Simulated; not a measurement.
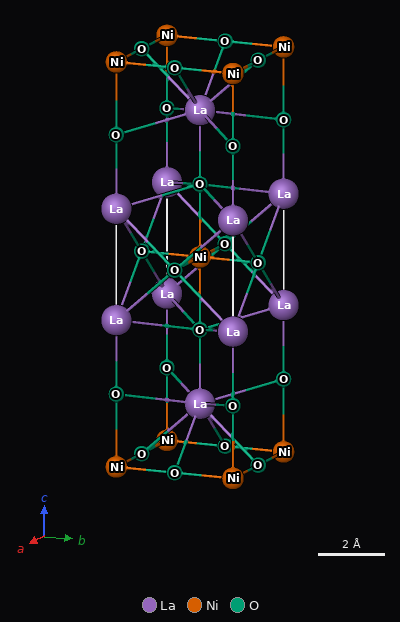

Figure 1. The structure (ball-and-stick view of the cell 2 times as large as that of the calculation, set on its symmetry axes, seen slightly off an axis). An atom can appear more than once, as a periodic image.

Run report: La2NiO4 (charge +0.2), single-point calculation (part 1 of 2)

La2NiO4 (I4/mmm, 7 atoms in the cell, total charge +0.2), computed with DFT r2SCAN, scalar-relativistic, plane waves, PAW, spin-polarised.

The structure derives from an entry of the Crystallography Open Database. Figures and captions count atoms from 1; the log counts them from 0 in places.

Input file
```yaml
crystal:
  lattice:
    - [0.0, -3.876, 0.0]
    - [3.876, 0.0, 0.0]
    - [-1.938, 1.938, 6.3415]
  atoms:
    - { symbol: La, position: [0.3625, 0.3625, 0.725] }
    - { symbol: La, position: [0.6375, 0.6375, 0.275] }
    - { symbol: Ni, position: [0.0, 0.0, 0.0], spin: 1.6 }
    - { symbol: O, position: [0.5, 0.0, 0.0], spin: 0.09 }
    - { symbol: O, position: [0.0, 0.5, 0.0], spin: 0.09 }
    - { symbol: O, position: [0.1797, 0.1797, 0.3594], spin: 0.07 }
    - { symbol: O, position: [0.8203, 0.8203, 0.6406], spin: 0.07 }
magnetization:
  spin_polarized: true
total_charge: 0.2
basis:
  ecutwfc: 500
  fft_grid_basis: typed
kpoints:
  mp_grid: { grid: [8, 8, 8] }
hamiltonian:
  xc: r2scan
  pseudopotentials: { kind: paw }
scf:
  occupations: { method: gaussian, width: 0.05 }
output:
  forces: true
  stress: true
  eigenvalues: true
  bader: true
  write_density: true
  volumetric_format: npy
  populations: true
```

Run as:
```bash
dft run input.yaml --threads 2 --pin off --max-ram 4096MiB --backend cpu --events-out ev --progress --plain --runs-dir out
```

Log
```
La: projections on atomic orbitals take those of the free atom [Kr 4d10] 4f0 5s2 5p6 5d1 6s2, of charge +0.00 (hamiltonian.pseudopotentials.projection_atoms); the dataset's partial waves leave at most 1.9e-5 of an orbital's norm unspanned inside its sphere
Engine: dft, aarch64-unknown-linux-gnu
Pseudopotentials: kind: paw
Pseudopotential: La, paw, valence charge 11, recommended cutoff 500 eV (meta_gga), La.paw
Pseudopotential: Ni, paw, valence charge 18, recommended cutoff 500 eV (meta_gga), Ni.paw
Pseudopotential: O, paw, valence charge 6, recommended cutoff 500 eV (meta_gga), O.paw
Functional definition: r2SCAN
  parameter k0 = 0.174
  parameter k1 = 0.065
  parameter a1 = 4.9479
  exchange = r2scan_x(k0 = k0, k1 = k1, a1 = a1)
  correlation = r2scan_c
Crystal: 7 atoms, lattice volume = 95.271 Å³
Basis set: ecut = 500 eV, 2387 PW (Γ), exchange–correlation on 120×120×216 points (64 copies of the dense FFT grid, shifted against one another)
Bands: 40, of which v1, the nominal top of the filled ones, is band 32 counted from 1 (31 counted from 0)
Symmetry: 16 space group operations
Space group: I4/mmm (ITA 139), of the structure as read, at distance tolerance 4.6e-5 Å
Magnetic group: BNS 139.531 (UNI 1191), of the structure as read, at distance tolerance 4.6e-5 Å
k-points: 59 of 512
Non-local potential: La, projectors of the file, l = 0: 3, l = 1: 2, l = 2: 2, l = 3: 3
Non-local potential: Ni, projectors of the file, l = 0: 3, l = 1: 2, l = 2: 3, l = 3: 1
Non-local potential: O, projectors of the file, l = 0: 2, l = 1: 2, l = 2: 1
PAW form: soft (Blöchl's): semilocal exchange-correlation on the pseudo side does not see the compensation charge
PAW frozen core: La, regenerated for the run's functional (the file was generated under x = pbe(κ = 0.804, μ = 0.2195149727645171), c = pbe(β = 0.06672455060314922))
PAW frozen core: Ni, regenerated for the run's functional (the file was generated under x = pbe(κ = 0.804, μ = 0.2195149727645171), c = pbe(β = 0.06672455060314922))
PAW frozen core: O, regenerated for the run's functional (the file was generated under x = pbe(κ = 0.804, μ = 0.2195149727645171), c = pbe(β = 0.06672455060314922))
PAW one-centre angular grid: La, 974 points (default); XC on 160 Gauss nodes
PAW one-centre angular grid: Ni, 590 points (default); XC on 160 Gauss nodes
PAW one-centre angular grid: O, 302 points (default); XC on 160 Gauss nodes
Initial density: superposition of atomic densities (chi_scale 0.1, normalization cell, long waves kept (reshape's long-wave potential 0.05 eV rms))
Starting moments: Σ|m| = 1.92 μB on 5 of 7 sites
Initial wavefunctions: pseudopotential atomic-orbital guess
Functional: x = r2scan, c = r2scan; τ floored in thin density (d = 2e-4 eV/Å³)
SCF iter   1: F=—  HF=-20653.014099 eV  |F-HF|=—  |Δ(HF+E_count)|=         —  Δρ=7.57e-2 (↑4.57e-2 ↓7.57e-2)  dr2=8.56e0  dr2_τ=2.36e-2  dr2_m=3.85e-1  M=1.393 μB ∫|m|=1.450 μB  β_m=1.00  ethr=3.10e-3  ⟨swp⟩=4.6  Hψ=16507  notcnv=0
Mixer restart at iter 1: flushing history
preconditioner: auto → Kerker (q_TF=auto, 2.552 Å⁻¹)  [metal: Δε(μ)=0.005 eV  Ē_g=10.520 eV  σ=0.050 eV  W_gap=0.06  n_scr=32 (ndim 8)  ℏωp=27.4 eV  f_vac=0.000  D(μ)=2.23/eV (n_scr^D=12)]
spin=Collinear: Kerker preconditioning applied to the charge; magnetization (m = ρ↑ − ρ↓) channel mixes plain (no charge-response kernel on spin).
SCF iter   2: F=—  HF=-20654.504339 eV  |F-HF|=—  |Δ(HF+E_count)|=    1.49e0  Δρ=2.73e-2 (↑2.73e-2 ↓2.47e-2)  dr2=1.21e0  dr2_τ=2.76e-2  dr2_m=9.44e-2  M=1.562 μB ∫|m|=1.661 μB  β_m=1.00  ethr=3.10e-3  ⟨swp⟩=3.6  Hψ=10659  notcnv=0  defer=336  κ⁻¹=1.0e0(r=1)
SCF iter   3: F=—  HF=-20657.945593 eV  |F-HF|=—  |Δ(HF+E_count)|=    3.44e0  Δρ=1.58e-2 (↑1.50e-2 ↓1.58e-2)  dr2=5.19e-1  dr2_τ=5.77e-3  dr2_m=1.45e-3  M=1.556 μB ∫|m|=1.671 μB  β_m=1.00  ethr=1.90e-3  ⟨swp⟩=3.0  Hψ=9774  notcnv=0  defer=339  κ⁻¹=6.2e-2(r=2)
SCF iter   4: F=—  HF=-20660.200852 eV  |F-HF|=—  |Δ(HF+E_count)|=    2.26e0  Δρ=1.20e-2 (↑1.15e-2 ↓1.20e-2)  dr2=3.05e-1  dr2_τ=3.03e-3  dr2_m=1.66e-2  M=1.672 μB ∫|m|=1.765 μB  β_m=1.00  ethr=8.14e-4  ⟨swp⟩=3.0  Hψ=5751  notcnv=0  defer=346  κ⁻¹=7.9e-3(r=3)
SCF iter   5: F=—  HF=-20661.692129 eV  |F-HF|=—  |Δ(HF+E_count)|=    1.49e0  Δρ=6.65e-3 (↑4.38e-3 ↓6.65e-3)  dr2=9.24e-2  dr2_τ=7.33e-4  dr2_m=2.42e-3  M=1.800 μB ∫|m|=1.877 μB  β_m=1.00  ethr=4.78e-4  ⟨swp⟩=3.5  Hψ=9600  notcnv=0  defer=346  κ⁻¹=4.1e-3(r=4)
SCF iter   6: F=—  HF=-20661.720215 eV  |F-HF|=—  |Δ(HF+E_count)|=         —  Δρ=5.30e-3 (↑3.69e-3 ↓5.30e-3)  dr2=6.21e-2  dr2_τ=3.89e-4  dr2_m=1.57e-3  M=1.800 μB ∫|m|=1.877 μB  β_m=1.00  ethr=1.45e-4  ⟨swp⟩=2.8  Hψ=8197  notcnv=0  defer=379
Mixer restart at iter 6: flushing history
SCF iter   7: F=—  HF=-20661.766884 eV  |F-HF|=—  |Δ(HF+E_count)|=   4.67e-2  Δρ=3.60e-3 (↑3.10e-3 ↓3.60e-3)  dr2=4.10e-2  dr2_τ=2.37e-4  dr2_m=1.60e-4  M=1.800 μB ∫|m|=1.874 μB  β_m=1.00  ethr=9.73e-5  ⟨swp⟩=1.6  Hψ=4886  notcnv=0  defer=376  κ⁻¹=1.0e0(r=1)
SCF iter   8: F=—  HF=-20661.816142 eV  |F-HF|=—  |Δ(HF+E_count)|=   4.93e-2  Δρ=1.25e-3 (↑9.65e-4 ↓1.25e-3)  dr2=4.67e-3  dr2_τ=2.63e-5  dr2_m=1.51e-4  M=1.800 μB ∫|m|=1.869 μB  β_m=1.00  ethr=6.42e-5  ⟨swp⟩=2.1  Hψ=9089  notcnv=0  defer=377  κ⁻¹=1.8e-2(r=2)
SCF iter   9: F=—  HF=-20661.815855 eV  |F-HF|=—  |Δ(HF+E_count)|=   2.87e-4  Δρ=9.90e-4 (↑8.45e-4 ↓9.90e-4)  dr2=2.71e-3  dr2_τ=1.20e-5  dr2_m=1.18e-5  M=1.800 μB ∫|m|=1.870 μB  β_m=1.00  ethr=7.32e-6  ⟨swp⟩=2.0  Hψ=7443  notcnv=0  defer=376  κ⁻¹=4.9e-3(r=3)
SCF iter  10: F=—  HF=-20661.818705 eV  |F-HF|=—  |Δ(HF+E_count)|=   2.85e-3  Δρ=3.80e-4 (↑3.80e-4 ↓3.61e-4)  dr2=1.07e-3  dr2_τ=2.20e-6  dr2_m=1.91e-6  M=1.800 μB ∫|m|=1.871 μB  β_m=1.00  ethr=4.25e-6  ⟨swp⟩=2.0  Hψ=7682  notcnv=0  defer=376  κ⁻¹=1.1e-3(r=4)
SCF iter  11: F=—  HF=-20661.818314 eV  |F-HF|=—  |Δ(HF+E_count)|=   3.92e-4  Δρ=2.38e-4 (↑2.38e-4 ↓2.28e-4)  dr2=6.06e-4  dr2_τ=9.52e-7  dr2_m=2.68e-7  M=1.800 μB ∫|m|=1.871 μB  β_m=1.00  ethr=1.67e-6  ⟨swp⟩=2.2  Hψ=6197  notcnv=0  defer=378  κ⁻¹=6.0e-4(r=5)
SCF iter  12: F=—  HF=-20661.818463 eV  |F-HF|=—  |Δ(HF+E_count)|=   1.49e-4  Δρ=1.82e-4 (↑1.76e-4 ↓1.82e-4)  dr2=1.24e-4  dr2_τ=6.74e-7  dr2_m=2.45e-6  M=1.800 μB ∫|m|=1.870 μB  β_m=1.00  ethr=9.50e-7  ⟨swp⟩=2.0  Hψ=7687  notcnv=0  defer=378  κ⁻¹=1.2e-4(r=6)
SCF iter  13: F=—  HF=-20661.818303 eV  |F-HF|=—  |Δ(HF+E_count)|=   1.60e-4  Δρ=1.33e-4 (↑1.33e-4 ↓1.23e-4)  dr2=5.59e-5  dr2_τ=6.44e-7  dr2_m=3.09e-7  M=1.800 μB ∫|m|=1.871 μB  β_m=1.00  ethr=1.95e-7  ⟨swp⟩=2.1  Hψ=7088  notcnv=0  defer=377  κ⁻¹=9.0e-5(r=7)
SCF iter  14: F=—  HF=-20661.818508 eV  |F-HF|=—  |Δ(HF+E_count)|=   2.05e-4  Δρ=6.39e-5 (↑6.39e-5 ↓5.93e-5)  dr2=1.36e-5  dr2_τ=1.37e-7  dr2_m=1.73e-7  M=1.800 μB ∫|m|=1.871 μB  β_m=1.00  ethr=8.76e-8  ⟨swp⟩=2.0  Hψ=8254  notcnv=0  defer=377  κ⁻¹=4.9e-5(r=8)
SCF iter  15: F=—  HF=-20661.818534 eV  |F-HF|=—  |Δ(HF+E_count)|=   2.60e-5  Δρ=3.69e-5 (↑3.34e-5 ↓3.69e-5)  dr2=3.03e-6  dr2_τ=3.03e-8  dr2_m=2.09e-8  M=1.800 μB ∫|m|=1.870 μB  β_m=1.00  ethr=2.13e-8  ⟨swp⟩=2.0  Hψ=8528  notcnv=0  defer=377  κ⁻¹=1.9e-5(r=8)
SCF iter  16: F=—  HF=-20661.818536 eV  |F-HF|=—  |Δ(HF+E_count)|=   2.57e-6  Δρ=2.19e-5 (↑2.19e-5 ↓2.05e-5)  dr2=7.97e-7  dr2_τ=6.89e-9  dr2_m=7.35e-9  M=1.800 μB ∫|m|=1.870 μB  β_m=1.00  ethr=4.75e-9  ⟨swp⟩=2.0  Hψ=8507  notcnv=0  defer=377  κ⁻¹=1.2e-4(r=8)
SCF iter  17: F=—  HF=-20661.818539 eV  |F-HF|=—  |Δ(HF+E_count)|=   2.37e-6  Δρ=9.50e-6 (↑9.37e-6 ↓9.50e-6)  dr2=1.74e-7  dr2_τ=2.03e-9  dr2_m=4.90e-9  M=1.800 μB ∫|m|=1.870 μB  β_m=1.00  ethr=1.25e-9  ⟨swp⟩=2.0  Hψ=8478  notcnv=0  defer=377  κ⁻¹=2.7e-5(r=8)
SCF iter  18: F=-20661.818539 eV  HF=-20661.818539 eV  |F-HF|=2.20e-8  |Δ(HF+E_count)|=   2.31e-7  Δρ=3.32e-6 (↑2.96e-6 ↓3.32e-6)  dr2=2.12e-8  dr2_τ=3.77e-10  dr2_m=7.74e-10  M=1.800 μB ∫|m|=1.870 μB  ethr=1.57e-10  ⟨swp⟩=14.1  Hψ=26180  notcnv=0
SCF 1 converged in 18 iterations: F = -20661.818539 eV  dr2 = 2.12e-8
  greatest PAW one-centre occupation: 1.003 electrons in one spin orbital (limit 2), on the Ni atom at site 2 (counted from 0), in its partial waves of l = 1
```

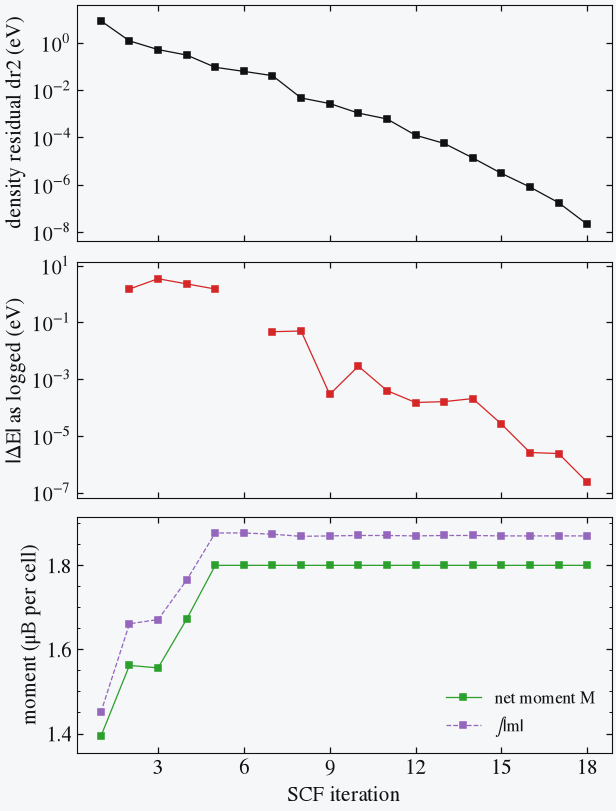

Figure 2. Convergence of the self-consistent field: density residual dr2, size of the energy change and magnetic moment against the SCF iteration. The residual falls at every step. The net moment goes from 1.4 to 1.8 μB per cell.

Run time: the run behind this (7 atoms in its input) took 2.7 min (wall time) on 2 threads of Arm Neoverse N1, with a peak memory of 0.88 GiB. The host was shared, and the program was a development build.
